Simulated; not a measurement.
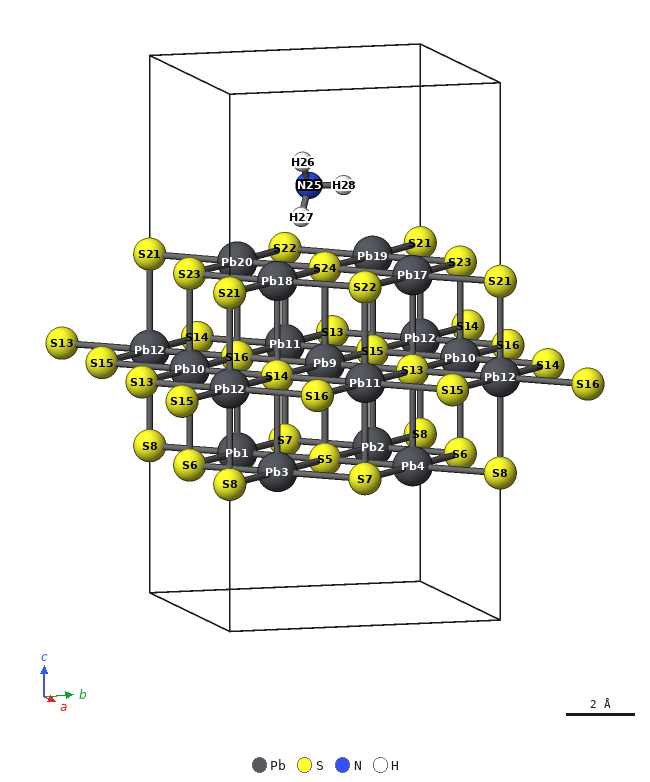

*The starting structure (ball-and-stick view of the cell of the calculation, with the vacuum cut short, seen slightly off an axis; bonded neighbours outside the cell are drawn too; atoms are numbered from 1 in the order of the input). An atom can appear more than once, as a periodic image.*

# Geometry relaxation of Pb$_{12}$H$_{3}$S$_{12}$N (part 1 of 5)

- system: Pb$_{12}$H$_{3}$S$_{12}$N (slab, 28 atoms in the cell)
- method: DFT PBE+D3(BJ), scalar-relativistic, plane waves, PAW, no spin polarisation

The structure derives from an entry of the Crystallography Open Database. The input holds or restrains some coordinates. Forces given for the steps count only the free coordinates. It belongs to a series of runs on one base structure; here: 1 NH3 a cell, tilted, over a bridge Pb-S site. Figures and captions count atoms from 1; the log counts them from 0 in places.

### Input file
```yaml
crystal:
  lattice:
    - [8.3923151141, 0.0, 0.0]
    - [0.0, 8.3923151141, 0.0]
    - [0.0, 0.0, 25.606362927]
  atoms:
    - { symbol: Pb, position: [0.25, 0.25, 0.3124223469] }
    - { symbol: Pb, position: [0.25, 0.75, 0.3124223469] }
    - { symbol: Pb, position: [0.75, 0.25, 0.3124223469] }
    - { symbol: Pb, position: [0.75, 0.75, 0.3124223469] }
    - { symbol: S, position: [0.5, 0.5, 0.3124223469] }
    - { symbol: S, position: [0.5, 0.0, 0.3124223469] }
    - { symbol: S, position: [0.0, 0.5, 0.3124223469] }
    - { symbol: S, position: [0.0, 0.0, 0.3124223469] }
    - { symbol: Pb, position: [0.5, 0.5, 0.4249154406] }
    - { symbol: Pb, position: [0.5, 0.0, 0.4249154406] }
    - { symbol: Pb, position: [0.0, 0.5, 0.4249154406] }
    - { symbol: Pb, position: [0.0, 0.0, 0.4249154406] }
    - { symbol: S, position: [0.75, 0.75, 0.4247711688] }
    - { symbol: S, position: [0.75, 0.25, 0.4247711688] }
    - { symbol: S, position: [0.25, 0.75, 0.4247711688] }
    - { symbol: S, position: [0.25, 0.25, 0.4247711688] }
    - { symbol: Pb, position: [0.75, 0.75, 0.5365741796] }
    - { symbol: Pb, position: [0.75, 0.25, 0.5365741796] }
    - { symbol: Pb, position: [0.25, 0.75, 0.5365741796] }
    - { symbol: Pb, position: [0.25, 0.25, 0.5365741796] }
    - { symbol: S, position: [0.0, 0.0, 0.5372403289] }
    - { symbol: S, position: [0.0, 0.5, 0.5372403289] }
    - { symbol: S, position: [0.5, 0.0, 0.5372403289] }
    - { symbol: S, position: [0.5, 0.5, 0.5372403289] }
    - { symbol: "N", position: [0.5717363414, 0.4193138796, 0.638293337] }
    - { symbol: H, position: [0.6383927514, 0.376227235, 0.6697113093] }
    - { symbol: H, position: [0.625, 0.375, 0.6044111335] }
    - { symbol: H, position: [0.5873736317, 0.5427687598, 0.6376997346] }
basis:
  ecutwfc: 420
kpoints:
  mp_grid: { grid: [2, 2, 1] }
hamiltonian:
  xc: pbe
  dispersion: d3bj
scf:
  occupations: { method: gaussian, width: 0.05 }
output:
  forces: true
  eigenvalues: true
  write_density: true
  write_potential: true
  elf: true
  volumetric_format: npy
relax:
  adjacent_minimum: "off"
  f_tol: 0.04
  max_steps: 100
  constraints: [{ sites: [0, 1, 2, 3, 4, 5, 6, 7] }]
efield:
  axis: 3
  dipole_correction: true
  ramp_width: 0.04
```

Machine: 4 threads of Arm Neoverse V1, 24 GiB of memory available, shared host.

Run as:
```bash
dft run input.yaml --threads 4 --pin off --max-ram 12288MiB --backend cpu --events-out ev --progress --plain --runs-dir out
```

### The program's output
```
Engine: dft, aarch64-unknown-linux-gnu
Pseudopotentials: kind: paw
Pseudopotential: Pb, paw, valence charge 14, recommended cutoff 420 eV (normal), Pb.paw
Pseudopotential: S, paw, valence charge 6, recommended cutoff 420 eV (normal), S.paw
Pseudopotential: N, paw, valence charge 5, recommended cutoff 420 eV (normal), N.paw
Pseudopotential: H, paw, valence charge 1, recommended cutoff 420 eV (normal), H.paw
Functional definition: PBE
  parameter kappa = 0.804
  parameter beta = 0.06672455060314922
  exchange = pbe_x(kappa = kappa, mu = beta*pi^2/3)
  correlation = pbe_c(beta = beta)
Crystal: 28 atoms, lattice volume = 1803.481 Å³
Basis set: ecut = 420 eV, 35113 PW (Γ), exchange–correlation on 120×120×360 points (8 copies of the dense FFT grid, shifted against one another)
Bands: 152, of which v1, the nominal top of the filled ones, is band 124 counted from 1 (123 counted from 0)
Symmetry: 1 space group operations
Space group: P1 (ITA 1), of the structure as read, at distance tolerance 1.2e-4 Å
k-points: 4
Non-local potential: Pb, projectors of the file, l = 0: 2, l = 1: 2, l = 2: 2, l = 3: 2
Non-local potential: S, projectors of the file, l = 0: 2, l = 1: 2, l = 2: 2
Non-local potential: N, projectors of the file, l = 0: 2, l = 1: 2, l = 2: 1
Non-local potential: H, projectors of the file, l = 0: 2, l = 1: 1
PAW form: soft (Blöchl's): semilocal exchange-correlation on the pseudo side does not see the compensation charge
PAW one-centre angular grid: Pb, 590 points (default); XC on 64 Gauss nodes
PAW one-centre angular grid: S, 110 points (default); XC on 64 Gauss nodes
PAW one-centre angular grid: N, 110 points (default); XC on 64 Gauss nodes
PAW one-centre angular grid: H, 110 points (default); XC on 64 Gauss nodes
Initial density: superposition of atomic densities (neutral atoms: chi_scale 0, normalization atom), corrected by the library's trained network
Initial wavefunctions: pseudopotential atomic-orbital guess
Functional: x = pbe(κ = 0.804, μ = 0.2195149727645171), c = pbe(β = 0.06672455060314922)
SCF iter   1: F=—  HF=-154151.185948 eV  |F-HF|=—  |Δ(HF+E_count)|=         —  Δρ=1.07e-3  dr2=3.76e-2  ethr=1.77e-3  p=-0.046 e·Å  D=-4.66e-3 V/Å  ΔV_dip=0.12 eV  dr2_dipole=1.58e-3  V_vac-E_F(+/−)=4.07/3.95 eV  ⟨swp⟩=6.8  Hψ=2550  notcnv=0  defer=8
efield: sawtooth ramp at fractional position 0.9711 (placed from the atoms, in the widest stretch of the axis that holds none; the zero of the levels goes with the place), width 0.0400; the density the first Hamiltonian is built on has a dipole p = -0.046 e·Å; the dipole correction subtracts the counter field D = -4.66e-3 V/Å, which shifts the + side's vacuum level by +0.12 eV against the − side's; the planar-averaged density in the ramp window peaks in size at 6.1e-6 e/Å³
preconditioner: auto → Resta (q_TF=auto, 1.960 Å⁻¹)  ε∞=2.0  [insulator: Δε(μ)=1.022 eV  Ē_g=13.890 eV  σ=0.050 eV  W_gap=1.00  n_scr=242 (ndim 8)  ℏωp=13.8 eV  f_vac=0.603  D(μ)=0.00/eV (n_scr^D=0)  ε∞_Penn≈2.0  vacuum switching on, ρ_ref=1.4e-2 e/Å³]
SCF iter   2: F=—  HF=-154151.192679 eV  |F-HF|=—  |Δ(HF+E_count)|=   6.73e-3  Δρ=5.68e-4  dr2=1.06e-2  ethr=1.52e-5  p=0.013 e·Å  D=1.30e-3 V/Å  ΔV_dip=-0.03 eV  dr2_dipole=1.28e-3  V_vac-E_F(+/−)=3.88/3.91 eV  ⟨swp⟩=2.0  Hψ=1196  notcnv=0  defer=39
SCF iter   3: F=—  HF=-154151.194072 eV  |F-HF|=—  |Δ(HF+E_count)|=   1.39e-3  Δρ=3.16e-4  dr2=1.32e-2  ethr=4.29e-6  p=-0.020 e·Å  D=-2.05e-3 V/Å  ΔV_dip=0.05 eV  dr2_dipole=5.79e-3  V_vac-E_F(+/−)=3.91/3.86 eV  ⟨swp⟩=2.0  Hψ=860  notcnv=0  defer=39
SCF iter   4: F=—  HF=-154151.192938 eV  |F-HF|=—  |Δ(HF+E_count)|=   1.13e-3  Δρ=1.82e-4  dr2=2.46e-3  ethr=4.29e-6  p=0.025 e·Å  D=2.51e-3 V/Å  ΔV_dip=-0.06 eV  dr2_dipole=6.82e-4  V_vac-E_F(+/−)=3.83/3.90 eV  ⟨swp⟩=2.0  Hψ=713  notcnv=0  defer=42
SCF iter   5: F=—  HF=-154151.192996 eV  |F-HF|=—  |Δ(HF+E_count)|=   5.76e-5  Δρ=6.02e-5  dr2=1.29e-4  ethr=9.90e-7  p=0.021 e·Å  D=2.12e-3 V/Å  ΔV_dip=-0.05 eV  dr2_dipole=1.71e-5  V_vac-E_F(+/−)=3.82/3.88 eV  ⟨swp⟩=2.0  Hψ=632  notcnv=0  defer=42
SCF iter   6: F=-154151.193053 eV  HF=-154151.193050 eV  |F-HF|=3.85e-6  |Δ(HF+E_count)|=   5.34e-5  Δρ=2.49e-5  dr2=1.19e-5  ethr=1.61e-8  p=0.021 e·Å  D=2.11e-3 V/Å  ΔV_dip=-0.05 eV  dr2_dipole=9.19e-7  V_vac-E_F(+/−)=3.82/3.87 eV  ⟨swp⟩=25.0  Hψ=6905  notcnv=0
SCF 1 converged in 6 iterations: F = -154151.193053 eV  dr2 = 1.19e-5
  greatest PAW one-centre occupation: 0.982 electrons in one spin orbital (limit 2), on the Pb atom at site 8 (counted from 0), in its partial waves of l = 2
relax step   1: F+E_penalty+E_count = -154151.19305340 eV  Δ(F+E_penalty+E_count) = +0.000e0 eV  max|allowed force component| = 1.245e0 eV/Å  Δτ_max = 0.0000 Å  (6 SCF iters, dr2 threshold 4.00e-5 eV, accepted)
Initial density: handed on by an earlier stage of this run
Initial wavefunctions: those handed on with the density
iter 1 solved again at ethr=8.78e-5 eV; its pass at ethr=3.10e-3 eV (dr2=2.18e-1 eV) is discarded
SCF iter   1: F=—  HF=-154151.586928 eV  |F-HF|=—  |Δ(HF+E_count)|=         —  Δρ=4.62e-3  dr2=2.40e-1  ethr=8.78e-5  p=0.021 e·Å  D=2.11e-3 V/Å  ΔV_dip=-0.05 eV  dr2_dipole=5.27e-5  V_vac-E_F(+/−)=3.78/3.83 eV  ⟨swp⟩=2.0  Hψ=2356  notcnv=0  defer=84
efield: sawtooth ramp at fractional position 0.9711 (handed on by an earlier solve), width 0.0400; the density the first Hamiltonian is built on has a dipole p = 0.021 e·Å; the dipole correction subtracts the counter field D = 2.11e-3 V/Å, which shifts the + side's vacuum level by -0.05 eV against the − side's; the planar-averaged density in the ramp window peaks in size at 1.2e-7 e/Å³
preconditioner: auto → Resta (q_TF=auto, 1.960 Å⁻¹)  ε∞=2.0  [insulator: Δε(μ)=0.954 eV  Ē_g=13.895 eV  σ=0.050 eV  W_gap=1.00  n_scr=242 (ndim 8)  ℏωp=13.8 eV  f_vac=0.602  D(μ)=0.00/eV (n_scr^D=0)  ε∞_Penn≈2.0  vacuum switching on, ρ_ref=1.4e-2 e/Å³]
SCF iter   2: F=—  HF=-154151.530592 eV  |F-HF|=—  |Δ(HF+E_count)|=   5.63e-2  Δρ=1.94e-3  dr2=3.39e-2  ethr=8.78e-5  p=0.015 e·Å  D=1.50e-3 V/Å  ΔV_dip=-0.04 eV  dr2_dipole=2.72e-3  V_vac-E_F(+/−)=3.82/3.86 eV  ⟨swp⟩=3.0  Hψ=1122  notcnv=0  defer=84
SCF iter   3: F=—  HF=-154151.535025 eV  |F-HF|=—  |Δ(HF+E_count)|=   4.43e-3  Δρ=7.92e-4  dr2=5.86e-2  ethr=1.37e-5  p=-0.065 e·Å  D=-6.54e-3 V/Å  ΔV_dip=0.17 eV  dr2_dipole=2.29e-2  V_vac-E_F(+/−)=3.94/3.77 eV  ⟨swp⟩=2.8  Hψ=1168  notcnv=0  defer=90
SCF iter   4: F=—  HF=-154151.529918 eV  |F-HF|=—  |Δ(HF+E_count)|=   5.11e-3  Δρ=4.23e-4  dr2=1.60e-2  ethr=1.37e-5  p=0.028 e·Å  D=2.81e-3 V/Å  ΔV_dip=-0.07 eV  dr2_dipole=5.70e-3  V_vac-E_F(+/−)=3.81/3.88 eV  ⟨swp⟩=2.0  Hψ=712  notcnv=0  defer=89
SCF iter   5: F=—  HF=-154151.528194 eV  |F-HF|=—  |Δ(HF+E_count)|=   1.72e-3  Δρ=1.69e-4  dr2=8.93e-4  ethr=6.44e-6  p=0.006 e·Å  D=6.23e-4 V/Å  ΔV_dip=-0.02 eV  dr2_dipole=1.95e-4  V_vac-E_F(+/−)=3.83/3.85 eV  ⟨swp⟩=2.0  Hψ=734  notcnv=0  defer=90
SCF iter   6: F=—  HF=-154151.528194 eV  |F-HF|=—  |Δ(HF+E_count)|=   5.48e-8  Δρ=4.84e-5  dr2=9.76e-5  ethr=3.60e-7  p=0.005 e·Å  D=4.81e-4 V/Å  ΔV_dip=-0.01 eV  dr2_dipole=7.55e-6  V_vac-E_F(+/−)=3.83/3.85 eV  ⟨swp⟩=2.0  Hψ=675  notcnv=0  defer=90
SCF iter   7: F=-154151.528192 eV  HF=-154151.528191 eV  |F-HF|=1.08e-6  |Δ(HF+E_count)|=   2.59e-6  Δρ=1.61e-5  dr2=3.68e-6  ethr=3.91e-8  p=0.005 e·Å  D=4.77e-4 V/Å  ΔV_dip=-0.01 eV  dr2_dipole=5.94e-8  V_vac-E_F(+/−)=3.83/3.84 eV  ⟨swp⟩=23.2  Hψ=7349  notcnv=0
SCF 2 converged in 7 iterations: F = -154151.528192 eV  dr2 = 3.68e-6
[... from here on the iterations of each SCF are left out, up to the last one ...]
relax step   2: F+E_penalty+E_count = -154151.52819235 eV  Δ(F+E_penalty+E_count) = -3.351e-1 eV  max|allowed force component| = 5.215e-1 eV/Å  Δτ_max = 0.1902 Å  (7 SCF iters, dr2 threshold 9.69e-5 eV, accepted)
[... from here on the SCF iterations and repeated set-up lines of each step are left out, up to the last step ...]
SCF 3 converged in 7 iterations: F = -154151.650847 eV  dr2 = 5.85e-6
relax step   3: F+E_penalty+E_count = -154151.65084728 eV  Δ(F+E_penalty+E_count) = -1.227e-1 eV  max|allowed force component| = 4.723e-1 eV/Å  Δτ_max = 0.1949 Å  (7 SCF iters, dr2 threshold 1.70e-5 eV, accepted)
SCF 4 converged in 7 iterations: F = -154151.726225 eV  dr2 = 6.38e-6
relax step   4: F+E_penalty+E_count = -154151.72622504 eV  Δ(F+E_penalty+E_count) = -7.538e-2 eV  max|allowed force component| = 1.840e-1 eV/Å  Δτ_max = 0.2000 Å  (7 SCF iters, dr2 threshold 3.91e-5 eV, accepted)
SCF 5 converged in 8 iterations: F = -154151.772276 eV  dr2 = 8.99e-7
relax step   5: F+E_penalty+E_count = -154151.77227575 eV  Δ(F+E_penalty+E_count) = -4.605e-2 eV  max|allowed force component| = 1.192e-1 eV/Å  Δτ_max = 0.2000 Å  (8 SCF iters, dr2 threshold 5.14e-6 eV, accepted)
SCF 6 converged in 8 iterations: F = -154151.797046 eV  dr2 = 2.69e-7
relax step   6: F+E_penalty+E_count = -154151.79704551 eV  Δ(F+E_penalty+E_count) = -2.477e-2 eV  max|allowed force component| = 2.632e-1 eV/Å  Δτ_max = 0.1947 Å  (8 SCF iters, dr2 threshold 2.16e-6 eV, accepted)
SCF 7 converged in 6 iterations: F = -154151.813383 eV  dr2 = 1.25e-5
relax step   7: F+E_penalty+E_count = -154151.81338277 eV  Δ(F+E_penalty+E_count) = -1.634e-2 eV  max|allowed force component| = 4.937e-2 eV/Å  Δτ_max = 0.1929 Å  (6 SCF iters, dr2 threshold 2.91e-5 eV, accepted)
SCF 8 converged in 9 iterations: F = -154151.826880 eV  dr2 = 1.16e-8
relax step   8: F+E_penalty+E_count = -154151.82688033 eV  Δ(F+E_penalty+E_count) = -1.350e-2 eV  max|allowed force component| = 1.862e-1 eV/Å  Δτ_max = 0.2000 Å  (9 SCF iters, accepted)
SCF 9 converged in 8 iterations: F = -154151.813485 eV  dr2 = 2.32e-7
relax step   9: F+E_penalty+E_count = -154151.81348504 eV  Δ(F+E_penalty+E_count) = +1.340e-2 eV  max|allowed force component| = 9.143e-1 eV/Å  Δτ_max = 0.1972 Å  (8 SCF iters, dr2 threshold 2.17e-6 eV, rejected (line search))
SCF 10 converged in 8 iterations: F = -154151.836372 eV  dr2 = 8.73e-8
relax step  10: F+E_penalty+E_count = -154151.83637232 eV  Δ(F+E_penalty+E_count) = -9.492e-3 eV  max|allowed force component| = 1.075e-1 eV/Å  Δτ_max = 0.0986 Å  (8 SCF iters, accepted)
SCF 11 converged in 6 iterations: F = -154151.843039 eV  dr2 = 1.71e-6
relax step  11: F+E_penalty+E_count = -154151.84303901 eV  Δ(F+E_penalty+E_count) = -6.667e-3 eV  max|allowed force component| = 2.341e-1 eV/Å  Δτ_max = 0.0993 Å  (6 SCF iters, dr2 threshold 3.85e-6 eV, accepted)
SCF 12 converged in 6 iterations: F = -154151.847335 eV  dr2 = 5.38e-6
relax step  12: F+E_penalty+E_count = -154151.84733471 eV  Δ(F+E_penalty+E_count) = -4.296e-3 eV  max|allowed force component| = 4.284e-1 eV/Å  Δτ_max = 0.1467 Å  (6 SCF iters, dr2 threshold 1.83e-5 eV, accepted)
SCF 13 converged in 6 iterations: F = -154151.862081 eV  dr2 = 4.12e-5
relax step  13: F+E_penalty+E_count = -154151.86208060 eV  Δ(F+E_penalty+E_count) = -1.475e-2 eV  max|allowed force component| = 6.758e-2 eV/Å  Δτ_max = 0.2000 Å  (6 SCF iters, dr2 threshold 1.00e-4 eV, accepted)
SCF 14 converged in 9 iterations: F = -154151.872427 eV  dr2 = 1.90e-8
relax step  14: F+E_penalty+E_count = -154151.87242660 eV  Δ(F+E_penalty+E_count) = -1.035e-2 eV  max|allowed force component| = 3.631e-2 eV/Å  Δτ_max = 0.1820 Å  (9 SCF iters, accepted)
SCF 15 converged in 9 iterations: F = -154151.883051 eV  dr2 = 3.75e-8
relax step  15: F+E_penalty+E_count = -154151.88305126 eV  Δ(F+E_penalty+E_count) = -1.062e-2 eV  max|allowed force component| = 2.572e-1 eV/Å  Δτ_max = 0.1981 Å  (9 SCF iters, accepted)
SCF 16 converged in 7 iterations: F = -154151.897472 eV  dr2 = 2.65e-6
relax step  16: F+E_penalty+E_count = -154151.89747216 eV  Δ(F+E_penalty+E_count) = -1.442e-2 eV  max|allowed force component| = 3.535e-1 eV/Å  Δτ_max = 0.1909 Å  (7 SCF iters, dr2 threshold 1.91e-5 eV, accepted)
SCF 17 converged in 6 iterations: F = -154151.921654 eV  dr2 = 4.30e-5
relax step  17: F+E_penalty+E_count = -154151.92165441 eV  Δ(F+E_penalty+E_count) = -2.418e-2 eV  max|allowed force component| = 2.326e-1 eV/Å  Δτ_max = 0.1929 Å  (6 SCF iters, dr2 threshold 1.00e-4 eV, accepted)
SCF 18 converged in 7 iterations: F = -154151.951986 eV  dr2 = 2.70e-6
relax step  18: F+E_penalty+E_count = -154151.95198647 eV  Δ(F+E_penalty+E_count) = -3.033e-2 eV  max|allowed force component| = 1.510e-1 eV/Å  Δτ_max = 0.1957 Å  (7 SCF iters, dr2 threshold 2.34e-5 eV, accepted)
SCF 19 converged in 7 iterations: F = -154151.986315 eV  dr2 = 1.84e-6
relax step  19: F+E_penalty+E_count = -154151.98631550 eV  Δ(F+E_penalty+E_count) = -3.433e-2 eV  max|allowed force component| = 2.593e-1 eV/Å  Δτ_max = 0.1980 Å  (7 SCF iters, dr2 threshold 9.60e-6 eV, accepted)
SCF 20 converged in 6 iterations: F = -154152.020104 eV  dr2 = 1.30e-5
relax step  20: F+E_penalty+E_count = -154152.02010433 eV  Δ(F+E_penalty+E_count) = -3.379e-2 eV  max|allowed force component| = 3.853e-1 eV/Å  Δτ_max = 0.1951 Å  (6 SCF iters, dr2 threshold 2.83e-5 eV, accepted)
SCF 21 converged in 6 iterations: F = -154152.048920 eV  dr2 = 1.24e-5
relax step  21: F+E_penalty+E_count = -154152.04891961 eV  Δ(F+E_penalty+E_count) = -2.882e-2 eV  max|allowed force component| = 3.694e-1 eV/Å  Δτ_max = 0.1950 Å  (6 SCF iters, dr2 threshold 1.00e-4 eV, accepted)
SCF 22 converged in 6 iterations: F = -154152.073917 eV  dr2 = 2.71e-5
relax step  22: F+E_penalty+E_count = -154152.07391701 eV  Δ(F+E_penalty+E_count) = -2.500e-2 eV  max|allowed force component| = 2.281e-1 eV/Å  Δτ_max = 0.1916 Å  (6 SCF iters, dr2 threshold 1.00e-4 eV, accepted)
SCF 23 converged in 7 iterations: F = -154152.089664 eV  dr2 = 1.58e-6
relax step  23: F+E_penalty+E_count = -154152.08966450 eV  Δ(F+E_penalty+E_count) = -1.575e-2 eV  max|allowed force component| = 1.772e-1 eV/Å  Δτ_max = 0.1962 Å  (7 SCF iters, dr2 threshold 1.98e-5 eV, accepted)
SCF 24 converged in 7 iterations: F = -154152.112862 eV  dr2 = 2.87e-6
relax step  24: F+E_penalty+E_count = -154152.11286231 eV  Δ(F+E_penalty+E_count) = -2.320e-2 eV  max|allowed force component| = 1.510e-1 eV/Å  Δτ_max = 0.1903 Å  (7 SCF iters, dr2 threshold 1.20e-5 eV, accepted)
SCF 25 converged in 7 iterations: F = -154152.132925 eV  dr2 = 2.75e-6
relax step  25: F+E_penalty+E_count = -154152.13292545 eV  Δ(F+E_penalty+E_count) = -2.006e-2 eV  max|allowed force component| = 9.617e-2 eV/Å  Δτ_max = 0.1937 Å  (7 SCF iters, dr2 threshold 1.38e-5 eV, accepted)
SCF 26 converged in 8 iterations: F = -154152.146544 eV  dr2 = 5.88e-7
relax step  26: F+E_penalty+E_count = -154152.14654392 eV  Δ(F+E_penalty+E_count) = -1.362e-2 eV  max|allowed force component| = 1.040e-1 eV/Å  Δτ_max = 0.1950 Å  (8 SCF iters, dr2 threshold 3.75e-6 eV, accepted)
SCF 27 converged in 7 iterations: F = -154152.154677 eV  dr2 = 2.39e-6
relax step  27: F+E_penalty+E_count = -154152.15467685 eV  Δ(F+E_penalty+E_count) = -8.133e-3 eV  max|allowed force component| = 1.554e-1 eV/Å  Δτ_max = 0.1948 Å  (7 SCF iters, dr2 threshold 4.39e-6 eV, accepted)
SCF 28 converged in 6 iterations: F = -154152.157683 eV  dr2 = 1.26e-5
relax step  28: F+E_penalty+E_count = -154152.15768286 eV  Δ(F+E_penalty+E_count) = -3.006e-3 eV  max|allowed force component| = 1.406e-1 eV/Å  Δτ_max = 0.1179 Å  (6 SCF iters, dr2 threshold 2.41e-5 eV, accepted)
SCF 29 converged in 6 iterations: F = -154152.158827 eV  dr2 = 4.02e-6
relax step  29: F+E_penalty+E_count = -154152.15882657 eV  Δ(F+E_penalty+E_count) = -1.144e-3 eV  max|allowed force component| = 1.050e-1 eV/Å  Δτ_max = 0.0571 Å  (6 SCF iters, dr2 threshold 1.62e-5 eV, accepted)
SCF 30 converged in 6 iterations: F = -154152.159528 eV  dr2 = 2.12e-6
relax step  30: F+E_penalty+E_count = -154152.15952840 eV  Δ(F+E_penalty+E_count) = -7.018e-4 eV  max|allowed force component| = 1.408e-2 eV/Å  Δτ_max = 0.0450 Å  (6 SCF iters, dr2 threshold 6.14e-6 eV, accepted)
SCF 31 converged in 5 iterations: F = -154152.159529 eV  dr2 = 4.43e-8
relax step  31: F+E_penalty+E_count = -154152.15952938 eV  Δ(F+E_penalty+E_count) = -9.851e-7 eV  max|allowed force component| = 1.442e-2 eV/Å  Δτ_max = 0.0000 Å  (5 SCF iters, accepted)
```

Cost: the PBE+D3(BJ) relaxation behind this (28 atoms in its input) took 14 min of wall time on 4 threads of Arm Neoverse V1. The machine was shared, so the time is rough. The program was a development build.
